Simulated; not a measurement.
# Phonons of CaO

Lime (CaO) in the cubic space group Fm3̄m, a = 4.707 Å. The plot shows phonons computed with LDA from displaced atoms in supercells that cover a 6 × 6 × 6 mesh of wavevectors (a plane-wave cutoff of 420 eV and 12 × 12 × 12 k-points for the unit cell), at the computed lattice constants. The density of states beside it is slightly smoothed.

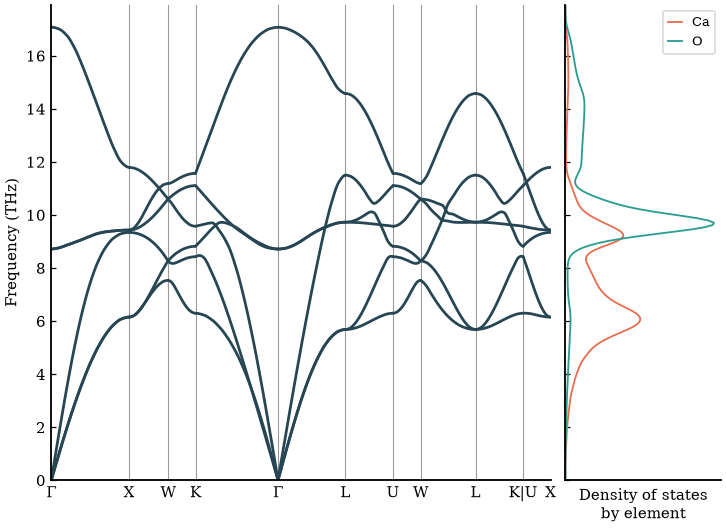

Six branches are drawn, three for each of the two atoms of the primitive cell. On the lines shown the spectrum ends at 17.07 THz, at Γ. In the lowest 30 % of the frequency range Ca has 82 % of the density of states, in the highest quarter O has 85 %. Along Γ–X, for example, the two lowest branches coincide: they are the transverse acoustic pair, which reaches 6.15 THz at X. The LO–TO splitting is included. It puts the highest mode at Γ, approached from X, at 17.07 THz; without it all modes there would lie at 8.71 THz or below.

| point | frequencies (THz) |
| --- | --- |
| Γ | 0.00 (3×), 8.71 (2×), 17.07 |
| X | 6.15 (2×), 9.34, 9.43 (2×), 11.79 |
| W | 7.53, 8.27 (2×), 10.60 (2×), 11.18 |
| K | 6.30, 8.42, 8.82, 9.57, 11.10, 11.56 |
| L | 5.68 (2×), 9.73 (2×), 11.50, 14.58 |
| U | 6.30, 8.42, 8.82, 9.57, 11.10, 11.56 |

Run time: 2.7 min on 1 × NVIDIA GB200 with 18 threads of Arm Neoverse V2, shared host (finite-displacement phonons and thermal conductivity, LDA, CaO, 2 atoms in the unit cell, k-mesh 12×12×12, cutoff 420 eV, q-mesh 6×6×6, third-order supercell 3×3×3, dense mesh 23×23×23).
